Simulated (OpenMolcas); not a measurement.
# C2H4O (oxirane): B97-D (no dispersion term)/ANO-R1 (sfX2C)

Aim: the vertical ionisation energy of C2H4O (oxirane) at B97-D (no dispersion term)/ANO-R1 (sfX2C), from 2 runs. 

Program for the calculation: OpenMolcas 26.06.

**Experimental background.**

From NIST CCCBDB, for the gas: dipole moment 1.89 D.

The runs below are set against these values where they give the same quantity.

### 1 The structure to begin with

C2H4O: 7 atoms, total charge 0, spin state singlet. SMILES: `C1CO1`. The shape is that of a PBE0-D4/def2-TZVP optimisation.

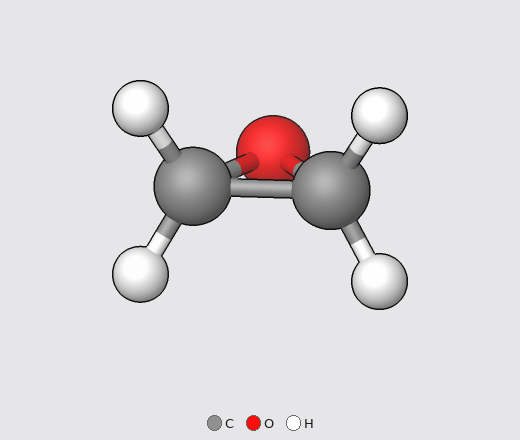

Viewed from a chosen angle; carbon grey, oxygen red, hydrogen white.

### 2 A single-point energy at B97-D (no dispersion term)/ANO-R1 (sfX2C)

job.input

```
&GATEWAY
Coord
7
bohr
C     -1.14233944    -0.51570626    -0.57390982
C      1.22832198     0.31029303     0.56124866
O     -0.64231791     2.07983257    -0.16308336
H     -1.17011842    -1.10492287    -2.54149267
H     -2.60479849    -1.32866644     0.61775147
H      1.50611172     0.10355699     2.58609020
H      2.94079180     0.32730056    -0.57315393
Basis=ANO-R1
Group=NoSym
&SEWARD
&SCF
KSDFT=GGA_XC_B97_D
PrOrbitals=1 1
```

The run is started by

```console
$ export MOLCAS_MEM=1860
$ pymolcas job.input > job.log
```

Standard output:

```text
--- Start Module: gateway ---
[...]
--- Stop Module: gateway /rc=_RC_ALL_IS_WELL_ ---
--- Start Module: seward ---
[...]
      Basis functions           62
--- Stop Module: seward /rc=_RC_ALL_IS_WELL_ ---
[...]
--- Start Module: scf ---
[...]
 ###    WARNING:  Find_Functional: Dispersion corrections are                ###
 ###    not implemented!                                                     ###
 ###############################################################################
[...]
       Convergence after  13 Iterations
[...]
::    Total KS-DFT energy                            -153.8151459097
[...]
      Total spin, S                                     0.0000000000
[...]
      Total electronic charge=   24.000000
      Total            charge=   -0.000000
[...]
      Dipole Moment (debye):
      Origin of the operator (angstrom)=   -0.1029    0.3460   -0.0321
                   X=  5.0866E-01               Y= -1.6201E+00               Z=  1.1630E-01           Total=  1.7020E+00
      Quadrupole Moment (debye*angstrom):
[...]
--- Stop Module: scf /rc=_RC_ALL_IS_WELL_ ---
[...]
```

Run time: 13 s. Hardware: 1 thread of AMD EPYC 7R43 (Zen 3), shared host; peak memory 0.41 GiB.

### 3 The doublet cation, same level

job.input

```
* C2H4O Kohn-Sham DFT

&GATEWAY
 Coord
 7
 bohr
 C     -1.14233944    -0.51570626    -0.57390982
 C      1.22832198     0.31029303     0.56124866
 O     -0.64231791     2.07983257    -0.16308336
 H     -1.17011842    -1.10492287    -2.54149267
 H     -2.60479849    -1.32866644     0.61775147
 H      1.50611172     0.10355699     2.58609020
 H      2.94079180     0.32730056    -0.57315393
 Basis=ANO-R1
 Group=NoSym

&SEWARD

&SCF
 UHF
 Charge=1
 Spin=2
 KSDFT=GGA_XC_B97_D
 PrOrbitals=1 1
```

The run is started by

```console
$ export MOLCAS_MEM=1860
$ pymolcas job.input > job.log
```

Standard output:

```text
--- Start Module: gateway ---
[...]
--- Stop Module: gateway /rc=_RC_ALL_IS_WELL_ ---
--- Start Module: seward ---
[...]
      Basis functions           62
--- Stop Module: seward /rc=_RC_ALL_IS_WELL_ ---
[...]
--- Start Module: scf ---
[...]
 ###    WARNING:  Find_Functional: Dispersion corrections are                ###
 ###    not implemented!                                                     ###
 ###############################################################################
[...]
       Convergence after  18 Iterations
[...]
::    Total KS-DFT energy                            -153.4393452803
[...]
      Total spin, S                                     0.5020544866
[...]
      Total electronic charge=   23.000000
      Total            charge=    1.000000
[...]
      Dipole Moment (debye):
      Origin of the operator (angstrom)=   -0.1029    0.3460   -0.0321
                   X=  5.7571E-01               Y= -1.8329E+00               Z=  1.3187E-01           Total=  1.9257E+00
      Center of Charge (angstrom)
[...]
--- Stop Module: scf /rc=_RC_ALL_IS_WELL_ ---
[...]
```

Wall time 20 s (1 thread of AMD EPYC 7R43 (Zen 3), shared host); peak memory 0.41 GiB.

### 4 What came out

At B97-D (no dispersion term)/ANO-R1 (sfX2C):

| quantity | value |
| --- | --- |
| singlet C2H4O: total energy | -153.81515 Eh |
| singlet C2H4O: dipole moment | 1.70 D |
| singlet C2H4O: HOMO energy | -5.90 eV |
| singlet C2H4O: LUMO energy | 0.61 eV |
| singlet C2H4O: HOMO–LUMO gap | 6.52 eV |
| doublet cation: total energy | -153.43935 Eh |
| doublet cation: HOMO energy (highest over α and β) | -15.64 eV |
| doublet cation: LUMO energy (lowest over α and β) | -14.44 eV |
| doublet cation: ⟨S²⟩ | 0.754 |
| vertical ionisation energy (to the doublet cation) | 10.226 eV |

In words: The vertical ionisation energy comes to 10.23 eV (236 kcal/mol). −ε(HOMO) before ionisation, 5.90 eV, is 4.32 eV below this ionisation energy. Mulliken charges (singlet C2H4O) run from -0.25 on O3 to +0.18 on C1; they depend strongly on the basis. At B97-D (no dispersion term)/ANO-R1: Experiment gives 1.89 D for the dipole moment (NIST CCCBDB), so the computed value is 0.19 D (10 %) too low. Mulliken charges (doublet cation) run from +0.09 on H4 to +0.26 on C1.
